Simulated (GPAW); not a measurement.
**MnS: a ladder in all numerical settings together**

Wanted: the cheapest choice of all numerical settings together that holds the magnetic results of MnS.

Program: GPAW 26.7.0. Level of theory: PBE; plane waves with GPAW's PAW setups, scalar-relativistic. Results are calculated unless marked as measured.

## (1) Set-up

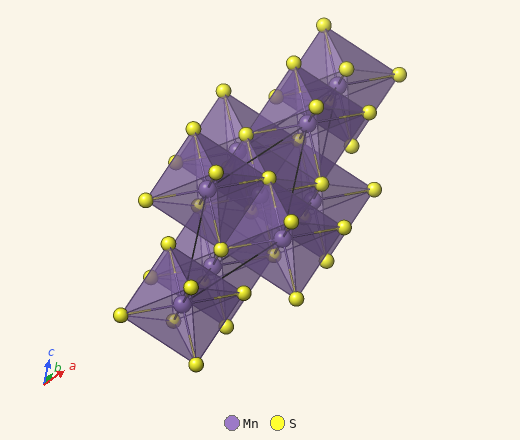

The cell as given, slightly off an axis (manganese light purple, sulfur yellow). Some periodic images of atoms are drawn too.

The cell comes from a database of computed structures and need not be the stable phase.

## (2) Rung 1 (280 eV, mesh 4×4×4), start ferro ++

Several settings change at once from rung to rung, from a quick look to a careful run; the headings and inputs name them.

Input file order1.py:

```python
import json
import numpy as np
from ase import Atoms
from ase.parallel import paropen, parprint
from gpaw import GPAW

atoms = Atoms(['Mn', 'Mn', 'S', 'S'],
    cell=[[1.82999601, 1.05654869, 5.94184056],
         [-1.82999601, 1.05654869, 5.94184056],
         [0.0, -2.11309738, 5.94184056]],
    scaled_positions=[[0.0, 0.0, 0.0],
         [0.5, 0.5, 0.5],
         [0.74999955, 0.74999955, 0.74999955],
         [0.25000045, 0.25000045, 0.25000045]],
    pbc=True,
    magmoms=[4.5, 4.5, 0.0, 0.0])
atoms.calc = GPAW(mode={'name': 'pw', 'ecut': 280},
    xc='PBE',
    kpts={'size': (4, 4, 4), 'gamma': True},
    occupations={'name': 'fermi-dirac', 'width': 0.2},
    convergence={'density': 1e-05, 'energy': 1e-05},
    maxiter=200,
    symmetry={'tolerance': 1e-4},
    txt='order1.txt')
e = atoms.get_potential_energy(force_consistent=True)
res = {'free_energy': e, 'energy_sigma0': atoms.get_potential_energy(), 'fermi_energy': atoms.calc.get_fermi_level()}
res['moments'] = atoms.get_magnetic_moments().tolist()
res['total'] = atoms.get_magnetic_moment()
parprint('site moments (muB):', np.round(res['moments'], 3))
parprint(f"total moment: {res['total']:.3f} muB")
parprint(f'free energy: {e:.6f} eV')
atoms.calc.write('order1.gpw')
with paropen('results.json', 'w') as f:
    json.dump(res, f)
```

Launch:

```bash
> OMP_NUM_THREADS=1 mpirun -n 2 gpaw python order1.py > order1.log
```

Numbers of over 12 decimals in the logs are rounded to 6 here.

Output:

```text
UserWarning: The angles between your unit-cell vectors are 33.7, 33.7 and 33.7 degrees.  Results may be wrong!  Please Niggli-reduce your unit-cell so that the angles are closer to 90 degrees:

  from ase.build import niggli_reduce
  niggli_reduce(atoms)

UserWarning: The angles between your unit-cell vectors are 33.7, 33.7 and 33.7 degrees.  Results may be wrong!  Please Niggli-reduce your unit-cell so that the angles are closer to 90 degrees:

  from ase.build import niggli_reduce
  niggli_reduce(atoms)

site moments (muB): [3.983 3.983 0.076 0.076]
total moment: 8.904 muB
free energy: -29.176175 eV

--- order1.txt ---
Input parameters:
  mode=PW(ecut=280),
  convergence={'density': 1e-05, 'energy': 1e-05},
  kpts=MonkhorstPack(size=(4, 4, 4), gamma=True),
  maxiter=200,
  occupations=Occupations(name='fermi-dirac', width=0.2),
  symmetry=Symmetry(tolerance=0.0001),
  xc=XC(name='PBE')

Diagonalizing LCAO Hamiltonian
Converting LCAO to pw mode

       S

       Mn

       S

       Mn

Atoms  # Å, Bohr magnetons
|   | symbol |         x |        y |         z |    initial magnetic moments |
|---|--------|-----------|----------|-----------|-----------------------------|
| 0 |     Mn |  0.000000 | 0.000000 |  0.000000 | ( 0.0000,  0.0000,  4.5000) |
| 1 |     Mn |  0.000000 | 0.000000 |  8.912761 | ( 0.0000,  0.0000,  4.5000) |
| 2 |      S | -0.000000 | 0.000000 | 13.369133 | ( 0.0000,  0.0000,  0.0000) |
| 3 |      S | -0.000000 | 0.000000 |  4.456388 | ( 0.0000,  0.0000,  0.0000) |

Unit cell  # Å
| periodic |         x |         y |        z |  lengths |    angles |
|----------|-----------|-----------|----------|----------|-----------|
|      yes |  1.829996 |  1.056549 | 5.941841 | 6.306398 | 33.737571 |
|      yes | -1.829996 |  1.056549 | 5.941841 | 6.306398 | 33.737571 |
|      yes |  0.000000 | -2.113097 | 5.941841 | 6.306398 | 33.737571 |

Number of symmetries: 12

BZ-sampling:
  Number of BZ points: 64
  Number of IBZ points: 13

  Monkhorst-Pack size: [4, 4, 4]
  Monkhorst-Pack shift: [0.125, 0.125, 0.125]

Plane wave coefficients: 753
Cutoff: 280.0 eV

Spin-components: 2 (collinear spins)
Bands:           34
Projectors:      22
Spin-degeneracy: 1
Datatype:        complex128

Parallelization:
  kpt:    2
  domain: 1
  band:   1

Density:
  Valence electrons: 42.0
  Components: 2
  Grid points: [25 25 25]
  Charge: 0.0  # |e|

Potential:
  Grid points: [25 25 25]

[... setups left out ...]
Reference energy: -84743.415941  # eV

eigensolver:
  PPCG
  Converge bands: occupied
  niter=2

density mixing:
  MSR1-Mixer
  Pratt-step length: 0.05
  Maximum mixing coefficient: 0.75
  Old densities: 10
  SVD Regularization: 0.005
  Good broyden scale: 1.0
  Trust region scale: 1.0
  Backstep threshold: 4.0
  History deletion threshold: 6.0
  Fourier metric: weight=20.0, sigma=0.015

occupation numbers:
  Fermi-Dirac:
    width: 0.2000  # eV

poisson solver:
  ecut: 2240.0  # eV

xc functional:
  name: PBE with 2 nearest neighbor stencil

convergence criteria:
- Maximum integral of absolute [dens]ity change: 1e-05 electrons / valence electron
- Maximum [total energy] change in last 3 cyles: 1e-05 eV / valence electron
- Maximum integral of absolute [eigenst]ate change: 4e-08 eV^2 / valence electron
maximum number of iterations: 200

SCF iterations
|iter     |      energy | eigst |  dens |  magmom |
|---------|-------------|-------|-------|---------|
|iter:   1|       0s |  -29.109576 | -0.17 |       |  +9.0087|
|iter:   2|       1s |  -29.112753 | -1.80 | -1.24 |  +9.0081|
|iter:   3|       2s |  -29.028820 | -2.51 | -1.28 |  +8.9505|
|iter:   4|       3s |  -29.036742 | -2.71 | -1.63 |  +8.8779|
|iter:   5|       5s |  -29.043706 | -3.53 | -2.09 |  +8.8802|
|iter:   6|       6s |  -29.038607 | -4.08 | -2.19 |  +8.8795|
|iter:   7|       7s |  -29.040059 | -4.35 | -2.48 |  +8.8848|
|iter:   8|       8s |  -29.040261 | -5.77 | -3.09 |  +8.8938|
|iter:   9|       9s |  -29.040377c| -5.99 | -3.43 |  +8.9022|
|iter:  10|      10s |  -29.040394c| -7.35 | -4.18 |  +8.9033|
|iter:  11|      11s |  -29.040406c| -7.55c| -4.52 |  +8.9040|
|iter:  12|      11s |  -29.040411c| -8.04c| -5.07c|  +8.9042|

Converged in 12 steps
Energy contributions relative to reference atoms: (reference = -84743.415941)

Energy contributions:
  Kinetic:          32.224325
  Coulomb:         -27.585643
  Zero:              0.466930
  External:          0.000000
  Xc:              -34.010258
  Entropy:          -0.271529
  Spinorbit:         0.000000
  ----------------------------
  Free energy:     -29.176175
  Extrapolated:    -29.040411

dipole moment: (0.000000, -0.000000, -39.244306)  # |e|*Ang

Total magnetic moment: (0.000000, 0.000000, 8.904246)

Local magnetic moments
|        x |        y |        z |
|----------|----------|----------|
| 0.000000 | 0.000000 | 3.983087 |  # Mn   0
| 0.000000 | 0.000000 | 3.983101 |  # Mn   1
| 0.000000 | 0.000000 | 0.076148 |  # S    2
| 0.000000 | 0.000000 | 0.076148 |  # S    3

Fermi level: 7.400
Eigenvalues  # (at kpt = [0.000, 0.000, 0.000])
| band index |      eig [eV] | occ [0-1] |      eig [eV] | occ [0-1] |
|------------|---------------|-----------|---------------|-----------|
|          0 |       -74.336 |     1.000 |       -69.895 |     1.000 |
|        ... |               |           |               |           |
|         12 |         2.401 |     1.000 |         3.765 |     1.000 |
|         13 |         4.072 |     1.000 |         5.517 |     1.000 |
|         14 |         4.072 |     1.000 |         5.517 |     1.000 |
|         15 |         4.088 |     1.000 |         5.582 |     1.000 |
|         16 |         4.194 |     1.000 |         7.555 |     0.315 |
|         17 |         4.194 |     1.000 |         7.556 |     0.315 |
|         18 |         4.665 |     1.000 |         7.589 |     0.280 |
|         19 |         4.665 |     1.000 |         7.621 |     0.249 |
|         20 |         5.052 |     1.000 |         7.621 |     0.248 |
|         21 |         5.363 |     1.000 |         8.622 |     0.002 |
|         22 |         5.363 |     1.000 |         8.623 |     0.002 |
|         23 |         5.408 |     1.000 |         8.828 |     0.001 |
|         24 |         7.951 |     0.060 |        10.166 |     0.000 |
|         25 |         7.951 |     0.060 |        10.586 |     0.000 |
|         26 |         9.189 |     0.000 |        10.656 |     0.000 |
|         27 |        10.090 |     0.000 |        10.656 |     0.000 |
|        ... |               |           |               |           |
|         33 |        19.684 |     0.000 |        21.346 |     0.000 |

No gap
No difference between direct/indirect transitions
```

Wall time 16 s (2 MPI ranks of Arm Neoverse V2, shared host); peak memory 0.4 GiB.

The program warns that the cell vectors are strongly skewed. A reduced cell would be the safer input.

Spin moment in the augmentation sphere by atom:

```csv
atom,spin moment in the augmentation sphere (μB)
Mn1,3.98
Mn2,3.98
S3,0.08
S4,0.08
```

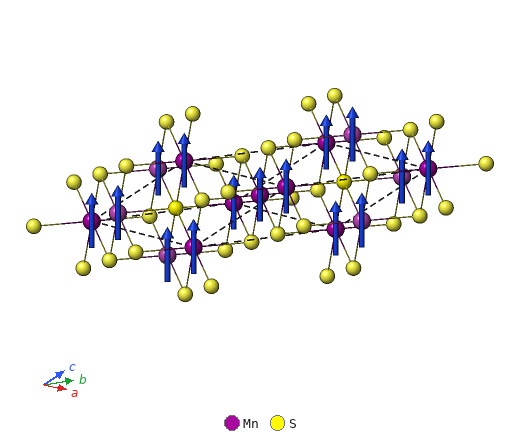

Spin moment in the augmentation sphere as arrows, the longest 3.98 μB. Up and down stand for the sign. Arrows give size and sign along the axis of quantisation, drawn up and down the page. Some periodic images of atoms are drawn too.

Read from the output:

* magnetization: 8.904 μB
* final state: ferromagnetic

After 12 cycles the largest moment stands at 3.98 μB.

## (3) Rung 1 (280 eV, mesh 2×4×4), start antiferro q=(1/2,1/2,1/2) +-+-

The second start gives the energy difference between the two end states, the quantity that is followed up the ladder. Its q is in fractions of the reciprocal vectors of the first run's cell.

Input file order2.py:

```python
import json
import numpy as np
from ase import Atoms
from ase.parallel import paropen, parprint
from gpaw import GPAW

atoms = Atoms(['Mn', 'Mn', 'Mn', 'Mn', 'S', 'S', 'S', 'S'],
    cell=[[3.65999203, 2.11309738, 11.88368111],
         [0.0, 2.11309738, 11.88368111],
         [1.82999601, -1.05654869, 11.88368111]],
    scaled_positions=[[0.0, 0.0, 0.0],
         [0.5, 0.0, 0.0],
         [0.75, 0.5, 0.5],
         [0.25, 0.5, 0.5],
         [0.62500022, 0.74999955, 0.74999955],
         [0.12500022, 0.74999955, 0.74999955],
         [0.87499978, 0.25000045, 0.25000045],
         [0.37499978, 0.25000045, 0.25000045]],
    pbc=True,
    magmoms=[4.5, -4.5, 4.5, -4.5, 0.0, 0.0, 0.0, 0.0])
atoms.calc = GPAW(mode={'name': 'pw', 'ecut': 280},
    xc='PBE',
    kpts={'size': (2, 4, 4), 'gamma': True},
    occupations={'name': 'fermi-dirac', 'width': 0.2},
    convergence={'density': 1e-05, 'energy': 1e-05},
    maxiter=200,
    symmetry={'tolerance': 1e-4},
    txt='order2.txt')
e = atoms.get_potential_energy(force_consistent=True)
res = {'free_energy': e, 'energy_sigma0': atoms.get_potential_energy(), 'fermi_energy': atoms.calc.get_fermi_level()}
res['moments'] = atoms.get_magnetic_moments().tolist()
res['total'] = atoms.get_magnetic_moment()
parprint('site moments (muB):', np.round(res['moments'], 3))
parprint(f"total moment: {res['total']:.3f} muB")
parprint(f'free energy: {e:.6f} eV')
atoms.calc.write('order2.gpw')
with paropen('results.json', 'w') as f:
    json.dump(res, f)
```

Launch:

```bash
> OMP_NUM_THREADS=1 mpirun -n 2 gpaw python order2.py > order2.log
```

Output:

```text
UserWarning: The angles between your unit-cell vectors are 17.4, 16.9 and 16.9 degrees.  Results may be wrong!  Please Niggli-reduce your unit-cell so that the angles are closer to 90 degrees:

  from ase.build import niggli_reduce
  niggli_reduce(atoms)

UserWarning: The angles between your unit-cell vectors are 17.4, 16.9 and 16.9 degrees.  Results may be wrong!  Please Niggli-reduce your unit-cell so that the angles are closer to 90 degrees:

  from ase.build import niggli_reduce
  niggli_reduce(atoms)

site moments (muB): [ 4.009 -4.009  4.009 -4.009  0.     0.    -0.082  0.082]
total moment: -0.000 muB
free energy: -58.433961 eV

--- order2.txt ---
Input parameters:
  mode=PW(ecut=280),
  convergence={'density': 1e-05, 'energy': 1e-05},
  kpts=MonkhorstPack(size=(2, 4, 4), gamma=True),
  maxiter=200,
  occupations=Occupations(name='fermi-dirac', width=0.2),
  symmetry=Symmetry(tolerance=0.0001),
  xc=XC(name='PBE')

Diagonalizing LCAO Hamiltonian
Converting LCAO to pw mode

                  S

                  Mn

            S

                  S

            Mn

             S

            Mn

       Mn

Atoms  # Å, Bohr magnetons
|   | symbol |        x |        y |         z |    initial magnetic moments |
|---|--------|----------|----------|-----------|-----------------------------|
| 0 |     Mn | 0.000000 | 0.000000 |  0.000000 | ( 0.0000,  0.0000,  4.5000) |
| 1 |     Mn | 1.829996 | 1.056549 |  5.941841 | ( 0.0000,  0.0000, -4.5000) |
| 2 |     Mn | 3.659992 | 2.113097 | 20.796442 | ( 0.0000,  0.0000,  4.5000) |
| 3 |     Mn | 1.829996 | 1.056549 | 14.854601 | ( 0.0000,  0.0000, -4.5000) |
[...]
Energy contributions:
  Kinetic:          69.852592
  Coulomb:         -59.519832
  Zero:              0.921633
  External:          0.000000
  Xc:              -69.250605
  Entropy:          -0.437749
  Spinorbit:         0.000000
  ----------------------------
  Free energy:     -58.433961
  Extrapolated:    -58.215086

dipole moment: (-16.117458, -9.305419, -130.788007)  # |e|*Ang

Total magnetic moment: (0.000000, 0.000000, -0.000026)

Local magnetic moments
|        x |        y |         z |
|----------|----------|-----------|
| 0.000000 | 0.000000 |  4.008562 |  # Mn   0
| 0.000000 | 0.000000 | -4.008591 |  # Mn   1
| 0.000000 | 0.000000 |  4.008587 |  # Mn   2
| 0.000000 | 0.000000 | -4.008593 |  # Mn   3
| 0.000000 | 0.000000 |  0.000025 |  # S    4
| 0.000000 | 0.000000 |  0.000024 |  # S    5
| 0.000000 | 0.000000 | -0.081530 |  # S    6
| 0.000000 | 0.000000 |  0.081636 |  # S    7

Fermi level: 7.287
Eigenvalues  # (at kpt = [0.000, 0.000, 0.000])
| band index |      eig [eV] | occ [0-1] |      eig [eV] | occ [0-1] |
|------------|---------------|-----------|---------------|-----------|
|          0 |       -74.310 |     1.000 |       -74.310 |     1.000 |
|        ... |               |           |               |           |
|         32 |         4.516 |     1.000 |         4.515 |     1.000 |
|         33 |         4.516 |     1.000 |         4.516 |     1.000 |
|         34 |         4.945 |     1.000 |         4.946 |     1.000 |
|         35 |         5.476 |     1.000 |         5.476 |     1.000 |
[...]
|         45 |         8.413 |     0.004 |         8.413 |     0.004 |
|         46 |         8.415 |     0.004 |         8.415 |     0.004 |
|         47 |         8.511 |     0.002 |         8.511 |     0.002 |
|        ... |               |           |               |           |
|         54 |        11.464 |     0.000 |        11.464 |     0.000 |

No gap
No difference between direct/indirect transitions

[key lines of the parts left out:]
Converged in 18 steps
```

It took 3.9 min on 2 MPI ranks; peak memory 1.1 GiB; 7.9 min of CPU time.

Spin moment in the augmentation sphere by atom:

```csv
atom,spin moment in the augmentation sphere (μB)
Mn1,4.01
Mn2,-4.01
Mn3,4.01
Mn4,-4.01
S5,0.00
S6,0.00
S7,-0.08
S8,0.08
```

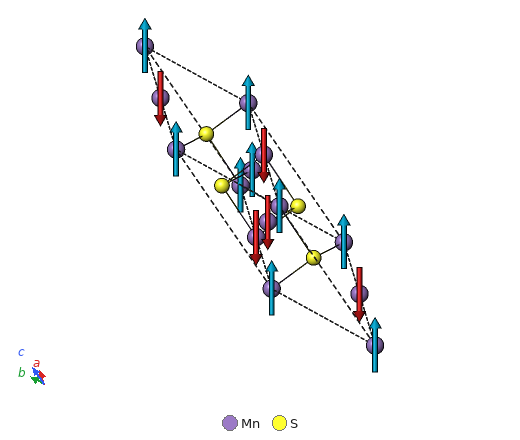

Spin moment in the augmentation sphere as arrows, the longest 4.01 μB. Up and down stand for the sign. Arrows give size and sign along the axis of quantisation, drawn up and down the page. The two directions have two colours. Bonds to atoms that aren't drawn are left out. Some periodic images of atoms are drawn too.

Read from the output:

* magnetization: 0 μB
* final state: antiferromagnetic

This start lies -20.4 meV a seeded atom from the first; its largest moment is 4.01 μB.

## (4) Rung 2 (380 eV, mesh 4×4×4), start ferro ++

order1.py is the script of step 2 with these lines changed:

```diff
@@ -16,6 +16,6 @@
     magmoms=[4.5, 4.5, 0.0, 0.0])
-atoms.calc = GPAW(mode={'name': 'pw', 'ecut': 280},
+atoms.calc = GPAW(mode={'name': 'pw', 'ecut': 380},
     xc='PBE',
     kpts={'size': (4, 4, 4), 'gamma': True},
-    occupations={'name': 'fermi-dirac', 'width': 0.2},
+    occupations={'name': 'fermi-dirac', 'width': 0.15},
     convergence={'density': 1e-05, 'energy': 1e-05},
```

Launch:

```bash
> OMP_NUM_THREADS=1 mpirun -n 2 gpaw python order1.py > order1.log
```

Output:

```text
UserWarning: The angles between your unit-cell vectors are 33.7, 33.7 and 33.7 degrees.  Results may be wrong!  Please Niggli-reduce your unit-cell so that the angles are closer to 90 degrees:

  from ase.build import niggli_reduce
  niggli_reduce(atoms)

[...]
|         15 |         4.048 |     1.000 |         5.598 |     1.000 |
[...]
|         25 |         7.918 |     0.035 |        10.588 |     0.000 |
|         26 |         9.190 |     0.000 |        10.652 |     0.000 |
|         27 |        10.086 |     0.000 |        10.652 |     0.000 |
|        ... |               |           |               |           |
|         33 |        19.677 |     0.000 |        21.358 |     0.000 |

No gap
No difference between direct/indirect transitions

[key lines of the parts left out:]
Free energy:     -29.365685
Converged in 12 steps
dipole moment: (0.000000, 0.000000, -39.260076)  # |e|*Ang
Fermi level: 7.421
```

Run time: 27 s. Hardware: 2 MPI ranks; peak memory 0.48 GiB; 54 s of CPU time.

This step gave:

```yaml
magnetization: 9.010 μB
final_state: ferromagnetic
largest_moment: 4.025 μB
```

The largest moment moves by +0.04 μB from rung 1, at 1.7 times its CPU time.

## (5) Rung 2 (380 eV, mesh 2×4×4), start antiferro q=(1/2,1/2,1/2) +-+-

order2.py is the script of step 3 with these lines changed:

```diff
@@ -20,6 +20,6 @@
     magmoms=[4.5, -4.5, 4.5, -4.5, 0.0, 0.0, 0.0, 0.0])
-atoms.calc = GPAW(mode={'name': 'pw', 'ecut': 280},
+atoms.calc = GPAW(mode={'name': 'pw', 'ecut': 380},
     xc='PBE',
     kpts={'size': (2, 4, 4), 'gamma': True},
-    occupations={'name': 'fermi-dirac', 'width': 0.2},
+    occupations={'name': 'fermi-dirac', 'width': 0.15},
     convergence={'density': 1e-05, 'energy': 1e-05},
```

Launch:

```bash
> OMP_NUM_THREADS=1 mpirun -n 2 gpaw python order2.py > order2.log
```

Output:

```text
UserWarning: The angles between your unit-cell vectors are 17.4, 16.9 and 16.9 degrees.  Results may be wrong!  Please Niggli-reduce your unit-cell so that the angles are closer to 90 degrees:

  from ase.build import niggli_reduce
  niggli_reduce(atoms)

[...]
|         35 |         5.487 |     1.000 |         5.487 |     1.000 |
[...]
|         45 |         8.422 |     0.000 |         8.422 |     0.000 |
|         46 |         8.425 |     0.000 |         8.425 |     0.000 |
|         47 |         8.519 |     0.000 |         8.519 |     0.000 |
|        ... |               |           |               |           |
|         54 |        11.463 |     0.000 |        11.463 |     0.000 |

No gap
No difference between direct/indirect transitions

[key lines of the parts left out:]
Free energy:     -58.837192
Converged in 14 steps
dipole moment: (-16.120365, -9.307097, -130.798434)  # |e|*Ang
Fermi level: 7.259
```

Elapsed: 4.8 min, on 2 MPI ranks; peak memory 1.6 GiB; 9.7 min of CPU time.

This step gave:

* magnetization: 0 μB
* final state: antiferromagnetic
* largest moment: 4.052 μB

This start lies -26.5 meV a seeded atom from the first, a change of -6.1 meV since rung 1; its largest moment is 4.05 μB.

## (6) Rung 3 (500 eV, mesh 6×6×6), start ferro ++

order1.py is the script of step 4 with these lines changed:

```diff
@@ -16,6 +16,6 @@
     magmoms=[4.5, 4.5, 0.0, 0.0])
-atoms.calc = GPAW(mode={'name': 'pw', 'ecut': 380},
+atoms.calc = GPAW(mode={'name': 'pw', 'ecut': 500},
     xc='PBE',
-    kpts={'size': (4, 4, 4), 'gamma': True},
-    occupations={'name': 'fermi-dirac', 'width': 0.15},
+    kpts={'size': (6, 6, 6), 'gamma': True},
+    occupations={'name': 'fermi-dirac', 'width': 0.1},
     convergence={'density': 1e-05, 'energy': 1e-05},
```

Launch:

```bash
> OMP_NUM_THREADS=1 mpirun -n 2 gpaw python order1.py > order1.log
```

Output:

```text
UserWarning: The angles between your unit-cell vectors are 33.7, 33.7 and 33.7 degrees.  Results may be wrong!  Please Niggli-reduce your unit-cell so that the angles are closer to 90 degrees:

  from ase.build import niggli_reduce
  niggli_reduce(atoms)

[...]
|         15 |         4.017 |     1.000 |         5.601 |     1.000 |
[...]
|         25 |         7.900 |     0.006 |        10.599 |     0.000 |
|         26 |         9.183 |     0.000 |        10.665 |     0.000 |
|         27 |        10.074 |     0.000 |        10.665 |     0.000 |
|        ... |               |           |               |           |
|         33 |        19.669 |     0.000 |        21.363 |     0.000 |

No gap
No difference between direct/indirect transitions

[key lines of the parts left out:]
Free energy:     -29.373357
Converged in 12 steps
dipole moment: (0.000000, -0.000000, -39.266225)  # |e|*Ang
Fermi level: 7.394
```

Run time: 97 s. Hardware: 2 MPI ranks; peak memory 0.6 GiB; 3.2 min of CPU time.

Read from the output:

- magnetization: 9.132 μB
- final state: ferromagnetic
- largest moment: 4.068 μB

The largest moment moves by +0.04 μB from rung 2, at 3.6 times its CPU time.

(Part 1 of 2 ends here.)

[Logs and program files are shortened in this print: banners, set-up blocks, solver, clock and traceback lines can be left out without a mark of their own.]

[Logs are printed without paths, hosts, clocks, repeated set-up lines and the standing remarks that a program may print on its own settings, such as how far it seeks lower states.]

[Hosts, paths, dates, database ids (printed as entryN), source tags and the programs' standing remarks are cut or masked in the printed files.]

[Where a cell is said to come from a database of computed structures, the database is the Materials Project.]
